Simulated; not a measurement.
# Polarisability and absorbance of two-dimensional MgVCl2O, part 2 of 2

Aim: how much light one layer of MgVCl2O absorbs, and at which energies.

DFT, PBE+U, plane-wave PAW, default files, scalar-relativistic, independent-particle optical response without local fields.

So far: The starting structure; Relaxation.

## 3. Ground state and bands

The self-consistent density comes first; it also tells whether there is a gap, which decides the occupations and the need for a Drude term.

This step: DFT, PBE+U, plane-wave PAW, default files, scalar-relativistic, ground state.

Input file input.yaml:

```yaml
crystal:
  lattice:
    - [4.3070520118, 0.0, 0.0]
    - [0.0, 3.9216763561, 0.0]
    - [0.0, 0.0, 30.3770163883]
  atoms:
    - { symbol: V, position: [0.4994709881, 0.0, 0.316950042], spin: 2.0 }
    - { symbol: Cl, position: [0.4993469884, 0.5, 0.3709096889] }
    - { symbol: Cl, position: [0.4996107974, 0.5, 0.2627728217] }
    - { symbol: Mg, position: [-0.0006144992, 0.5, 0.3165195687] }
    - { symbol: O, position: [-0.0004537846, 0.0, 0.3167452747] }
  periodic: [true, true, false]
magnetization:
  spin_polarized: true
kpoints:
  mp_grid: { grid: [6, 7, 1] }
  band_path:
    path:
      - [0.0, 0.0, 0.0]
      - [-0.5, 0.0, 0.0]
      - [-0.5, -0.5, 0.0]
      - [0.0, -0.5, 0.0]
      - [0.0, 0.0, 0.0]
      - [-0.5, -0.5, 0.0]
    npoints: 12
scf:
  occupations: { method: fermi_dirac, width: 0.05 }
  n_extra_bands: 9
hamiltonian:
  xc: pbe
  pseudopotentials: { kind: paw }
  hubbard: [{ species: V, l: d, u_eff: 3.25 }]
output:
  forces: true
  stress: true
  populations: true
  write_bands: true
```

The run is started by

```sh
$ dft run input.yaml --threads 4 --pin off --max-ram 8192MiB --backend cpu --events-out ev --progress --plain --runs-dir out
```

Numbers of over 12 decimals in the logs are rounded to 6 here.

What it wrote:

```text
[...]
Crystal: 5 atoms, lattice volume = 513.094 Å³
Basis set: ecut = 420 eV, 10055 PW (Γ), exchange–correlation on 60×54×432 points (8 copies of the dense FFT grid, shifted against one another)
Bands: 31, of which v1, the nominal top of the filled ones, is band 22 counted from 1 (21 counted from 0)
Symmetry: 2 space group operations
[...]
k-points: 16 of 42 (time reversal used)
[...]
Starting moments: Σ|m| = 2 μB on 1 of 5 sites
[...]
SCF iter   1: F=—  HF=-7567.452624 eV  |F-HF|=—  |Δ(HF+E_count)|=         —  Δρ=2.53e-2 (↑2.53e-2 ↓2.09e-2)  dr2=9.69e0  dr2_m=6.89e-1  M=3.000 μB ∫|m|=3.165 μB  β_m=1.00  ethr=3.10e-3  ⟨swp⟩=16.8  Hψ=7954  notcnv=0  defer=11
[...]
SCF iter  15: F=-7566.897686 eV  HF=-7566.897686 eV  |F-HF|=4.05e-9  |Δ(HF+E_count)|=   3.58e-8  Δρ=9.96e-7 (↑9.96e-7 ↓5.80e-7)  dr2=1.17e-9  dr2_m=2.51e-9  M=3.000 μB ∫|m|=3.123 μB  ethr=1.78e-10  ⟨swp⟩=4.8  Hψ=3656  notcnv=0
SCF 1 converged in 15 iterations: F = -7566.897686 eV  dr2 = 1.17e-9
[...]
NSCF: frozen V_eff on 61 k-points
SCF converged after 15 iterations
Magnetization: 3.0000 μB (23.0000 up, 20.0000 down)
Absolute magnetization: 3.1226 μB (∫|ρ↑−ρ↓|, with the PAW one-centre terms)
[...]
Per-site moments (μB) at R_I (Å): [(2.242912, 0.888200), (-0.00300097, 1.054230), (-0.00320982, 1.055980), (0.0021609, 0.808851), (0.032238, 0.808851)]
Free energy (F): -7566.897686 eV
[...]
Internal energy: -7566.897686 eV  (E = F + TS)
E sigma→0 (E₀):  -7566.897686 eV
Fermi energy:    -3.858870 eV
[...]
--- Forces (eV/Å), atoms counted from 1 ---
  atom   1  V      0.00058464     0.00000000     0.00138010
  atom   2  Cl     0.00099658     0.00000000    -0.01065965
  atom   3  Cl    -0.00051517     0.00000000     0.00369631
  atom   4  Mg     0.00200078     0.00000000     0.01081272
  atom   5  O     -0.00306110     0.00000000    -0.00522912
  max |Σ_I F_I| component: 5.73e-6 eV/Å
--- 2D stress c σ (N/m, compression-positive) ---
        0.012925       0.000000       0.000000
        0.000000       0.032042       0.000000
        0.000000       0.000000       0.000000
  P = ½ c Tr σ = 0.0225 N/m
--- Band table (eV; the first three rows and the last of 32) ---
  k-point 0 ↑: bands = [... 18 lower, -7.7025, -7.5330, -7.1886, -6.6945, -6.2890, -2.5298, -2.3641, -2.2555, ... 5 higher]
  k-point 1 ↑: bands = [... 18 lower, -7.9217, -7.4134, -6.9748, -6.6121, -6.3870, -2.4332, -2.3915, -2.0866, ... 5 higher]
  k-point 2 ↑: bands = [... 18 lower, -8.2187, -7.2334, -6.6878, -6.6574, -6.6295, -2.5359, -2.2922, -1.2856, ... 5 higher]
  k-point 15 ↓: bands = [... 18 lower, -8.1537, -7.6164, -1.1494, -1.0878, -0.9457, -0.2299, 0.0846, 0.2650, ... 5 higher]
  the weakly bound empty levels are not read free of the cell's end (hubbard_term)
Occupation matrices written to <dir>
--- Löwdin populations: 5 sites ---
  site symbol       q [e]    m [muB]
     0      V     12.0553     2.9489
     1     Cl      7.4955    -0.0115
     2     Cl      7.4975    -0.0116
     3     Mg      8.4360     0.0014
     4      O      7.2297     0.0357
  spilling = 0.006653 (of n_electrons = 43.000000)
```

The job ended after 27 s (4 threads of Intel Xeon Platinum 8488C (Sapphire Rapids), shared host; peak memory 1.8 GiB; 1.7 min of CPU time).

Read-outs, printed or worked out from the files:

```
free energy            : -7566.8977 eV
Fermi energy           : -3.859 eV
gap by band count      : 2.616 eV
magnetization          : 3 μB
absolute magnetization : 3.123 μB
site moments           : 2.243, -0.003001, -0.003210, 0.002161, 0.03224 μB
electrons              : 43
symmetry operations    : 2
gap on the k-mesh      : 2.616 eV
gap on the path        : 2.615 eV
```

There is a gap, 2.62 eV on the path, so no carriers' term is needed. The cell is left with forces up to 0.01 eV/Å after its relaxation.

Both spins together. The electronic bands at the labelled points (eV, zero at the Fermi level; v1 is the highest filled band, c1 the lowest empty one):

| point | v4 | v3 | v2 | v1 | c1 | c2 | c3 | c4 |
| --- | --- | --- | --- | --- | --- | --- | --- | --- |
| Γ | -3.57 | -3.33 | -2.84 | -2.43 | 1.33 | 1.50 | 1.50 | 1.60 |
| X | -3.11 | -2.79 | -1.83 | -1.29 | 1.62 | 2.05 | 2.30 | 2.85 |
| S | -3.80 | -3.01 | -1.92 | -1.30 | 1.46 | 2.45 | 2.68 | 2.80 |
| Y | -3.19 | -3.04 | -3.04 | -2.63 | 1.44 | 1.61 | 2.18 | 2.55 |
| Γ | -3.57 | -3.33 | -2.84 | -2.43 | 1.33 | 1.50 | 1.50 | 1.60 |
| S | -3.80 | -3.01 | -1.92 | -1.30 | 1.46 | 2.45 | 2.68 | 2.80 |

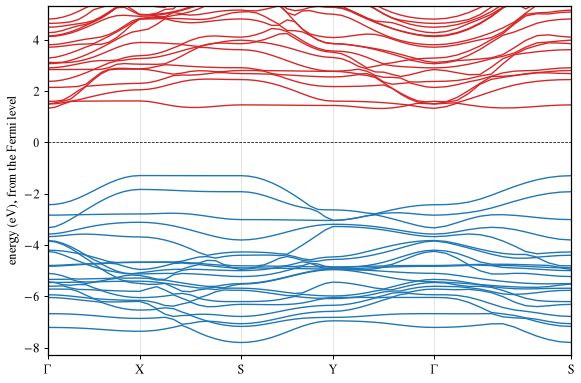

Electronic bands along the path; lines of filled and empty bands in two colours.

## 4. Spectrum

With the density converged, the vertical transitions are summed over the zone.

This step: DFT, PBE+U, plane-wave PAW, default files, scalar-relativistic, independent-particle optical response without local fields.

input.yaml, the sections that differ from step 3:

```yaml
kpoints:
  mp_grid: { grid: [6, 7, 1] }
scf:
  occupations: { method: gaussian, width: 0.02 }
output:
  optics:
    e_range: [0, 15]
    de: 0.05
    sigma: 0.1
    nscf_kmesh: { grid: [10, 10, 1] }
    bands: { spectra_wanted_up_to: 15 }
# crystal, magnetization, hamiltonian: as in step 3
```

What it wrote:

```text
[...]
Crystal: 5 atoms, lattice volume = 513.094 Å³
Basis set: ecut = 420 eV, 10055 PW (Γ)
Bands: 28, of which v1, the nominal top of the filled ones, is band 22 counted from 1 (21 counted from 0)
Symmetry: 2 space group operations
[...]
k-points: 16 of 42 (time reversal used)
[...]
Starting moments: Σ|m| = 2 μB on 1 of 5 sites
[...]
SCF iter   1: F=—  HF=-7567.450498 eV  |F-HF|=—  |Δ(HF+E_count)|=         —  Δρ=2.54e-2 (↑2.54e-2 ↓2.09e-2)  dr2=9.69e0  dr2_m=6.97e-1  M=3.000 μB ∫|m|=3.168 μB  β_m=1.00  ethr=3.10e-3  ⟨swp⟩=17.9  Hψ=6784  notcnv=0
[...]
SCF iter  19: F=-7566.898487 eV  HF=-7566.898487 eV  |F-HF|=2.27e-11  |Δ(HF+E_count)|=  2.09e-11  Δρ=2.99e-8 (↑2.99e-8 ↓1.11e-8)  dr2=5.81e-12  dr2_m=6.38e-13  M=3.000 μB ∫|m|=3.123 μB  ethr=1.00e-12  ⟨swp⟩=2.8  Hψ=2500  notcnv=0
SCF 1 converged in 19 iterations: F = -7566.898487 eV  dr2 = 5.81e-12
[...]
output.optics: what the bands over the 111 summed would add to eps1, eps2 and the energy-loss function is held between a lower and an upper bound (7 Lanczos steps). eps1, eps2 and their loss function (loss_summed_bands) are given on every row as the summed bands alone make them. Along an axis, on a row where the two bounds hold the loss function to about 1 % of the greater of itself and 0.5 % of |1/eps|, its cell (loss_completed) is given, with the completed eps1 and eps2 that it is formed of (a cell that is left empty reads nan in the table and null in the record). The two bounds hold it so along every axis on all 301 rows up to 15.000 eV. [rest of the remark cut]
SCF converged after 19 iterations
Magnetization: 3.0000 μB (23.0000 up, 20.0000 down)
Absolute magnetization: 3.1227 μB (∫|ρ↑−ρ↓|, with the PAW one-centre terms)
[...]
Per-site moments (μB) at R_I (Å): [(2.242946, 0.888200), (-0.0030036, 1.054230), (-0.00321243, 1.055980), (0.00216117, 0.808851), (0.032241, 0.808851)]
Free energy (F): -7566.898487 eV
[...]
Internal energy: -7566.898487 eV  (E = F + TS)
E sigma→0 (E₀):  -7566.898487 eV
Fermi energy:    -3.843909 eV
[...]
--- Band table (eV; the first three rows and the last of 32) ---
  k-point 0 ↑: bands = [... 18 lower, -7.7024, -7.5328, -7.1887, -6.6946, -6.2891, -2.5292, -2.3635, -2.2556, ... 2 higher]
  k-point 1 ↑: bands = [... 18 lower, -7.9217, -7.4132, -6.9749, -6.6122, -6.3871, -2.4333, -2.3905, -2.0864, ... 2 higher]
  k-point 2 ↑: bands = [... 18 lower, -8.2187, -7.2332, -6.6879, -6.6575, -6.6296, -2.5360, -2.2911, -1.2854, ... 2 higher]
  k-point 15 ↓: bands = [... 18 lower, -8.1536, -7.6161, -1.1492, -1.0878, -0.9456, -0.2299, 0.0850, 0.2650, ... 2 higher]
  the weakly bound empty levels are not read free of the cell's end (hubbard_term)
Occupation matrices written to <dir>
```

Run time: 3.7 min. Hardware: 4 threads; peak memory 3.6 GiB; 12 min of CPU time.

Numbers from this step:

| Quantity | Value |
| --- | --- |
| magnetization | 3.000 μB |
| site moments | 2.243, -0.003004, -0.003212, 0.002161, 0.03224 μB |
| static polarisability along x | 1.161 Å |
| onset (0.5 % absorbance, or the direct gap if higher) | 4.530 eV |
| strongest absorbance peak | 8.821 eV |
| peak absorbance | 12.74 % |
| least direct gap on the mesh | 2.661 eV |
| bands summed | 111 |
| spectra valid up to | 21.12 eV |
| program's estimate of the k-sum error in Im epsilon | 0.07 % |
| electrons in the f-sum | 22.86 |

The absorbance of the free sheet has structure finer than the step of the table below, so its rows give means over 1 eV, whole bins alone (the curve runs from 0 to 15 eV). Peaks (eV: height): E ∥ x 7.0: 10.1, 8.8: 12.7, 9.8: 10.1, 11.3: 12.6, 13.7: 11.4; E ∥ y 6.2: 9.46, 7.4: 14.6, 8.4: 15.0, 11.2: 11.8, 13.8: 10.5.

The absorbance of the free sheet by photon energy; means over each step:

| photon energy (eV) | E ∥ x (%) | E ∥ y (%) |
| --- | --- | --- |
| 2 | 2.1e-5 | 0 |
| 3 | 0.0149 | 0.0247 |
| 4 | 0.0685 | 0.267 |
| 5 | 1.01 | 1.08 |
| 6 | 5.10 | 4.36 |
| 7 | 7.61 | 8.09 |
| 8 | 6.34 | 10.5 |
| 9 | 10.6 | 9.48 |
| 10 | 9.01 | 7.27 |
| 11 | 10.5 | 10.4 |
| 12 | 9.32 | 9.93 |
| 13 | 9.99 | 8.79 |
| 14 | 9.96 | 8.58 |

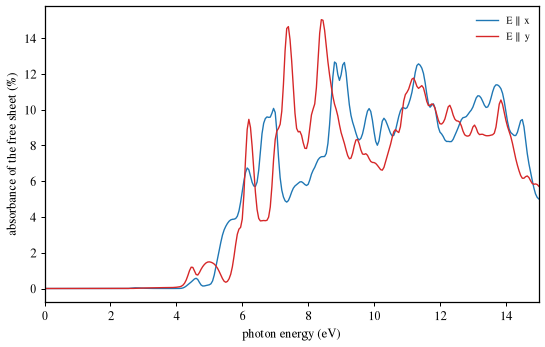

Absorbance of the free sheet against photon energy.

The Im polarisability per area has structure finer than the step of the table below, so its rows give means over 1 eV, whole bins alone (the curve runs from 0 to 15 eV). Peaks (eV: height): E ∥ x 6.2: 1.85, 7.0: 2.54, 8.8: 2.60, 11.3: 2.00, 13.7: 1.48; E ∥ y 6.2: 2.66, 7.4: 3.67, 8.4: 3.34, 11.2: 1.88.

Table of Im polarisability per area by photon energy; means over each step:

| photon energy (eV) | E ∥ x (Å) | E ∥ y (Å) |
| --- | --- | --- |
| 2 | 1.3e-5 | 0 |
| 3 | 0.00816 | 0.0123 |
| 4 | 0.0246 | 0.0983 |
| 5 | 0.311 | 0.345 |
| 6 | 1.40 | 1.19 |
| 7 | 1.88 | 1.99 |
| 8 | 1.33 | 2.31 |
| 9 | 2.08 | 1.86 |
| 10 | 1.56 | 1.24 |
| 11 | 1.69 | 1.65 |
| 12 | 1.36 | 1.45 |
| 13 | 1.35 | 1.17 |
| 14 | 1.25 | 1.06 |

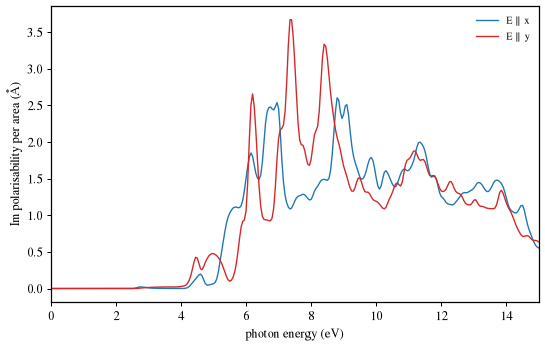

Im polarisability per area against photon energy.

Table of Re polarisability per area by photon energy:

| photon energy (eV) | E ∥ x (Å) | E ∥ y (Å) |
| --- | --- | --- |
| 0 | 1.16 | 1.19 |
| 2 | 1.23 | 1.26 |
| 4 | 1.58 | 1.66 |
| 6 | 2.38 | 3.03 |
| 8 | 1.10 | 1.17 |
| 10 | -0.0263 | 0.0220 |
| 12 | -0.484 | -0.418 |
| 14 | -0.925 | -0.845 |

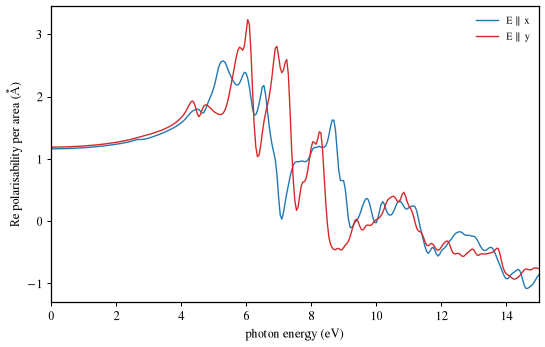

Re polarisability per area, plotted against photon energy.

## 5. Outcome

```
gap on the path                                       : 2.62 eV
static polarisability along x                         : 1.16 Å
onset (0.5 % absorbance, or the direct gap if higher) : 4.53 eV
strongest absorbance peak                             : 8.82 eV
peak absorbance                                       : 12.7 %
```

At this level (PBE+U, independent particles) the MgVCl2O sheet has a static in-plane polarisability of 1.16 Å and absorbs 0.0 % of green light at normal incidence (E ∥ x). The absorbance passes 0.5 % only at 4.53 eV, 1.87 eV above the least direct gap: the lowest transitions are weak or forbidden for this polarisation, or few states take part. In the base run the highest peak of the absorbance is 12.7 % of normally incident light, at 8.82 eV (E ∥ x, up to 15 eV). Excitons and phonon-assisted transitions are missing, and so are local fields. In the base run ε includes the program's bounded estimate of what the bands above those summed add. The magnetic state comes from one start and need not be the lowest. In the base run the cell is 30.4 Å high, and the in-plane polarisability is (ε − 1) times that height over 4π; a run in another cell uses its own height.

[Logs are printed without paths, hosts, clocks, repeated set-up lines and the standing remarks that a program may print on its own settings, such as how far it seeks lower states.]

[Hosts, paths, dates, database ids (printed as entryN), source tags and the programs' standing remarks are cut or masked in the printed files.]
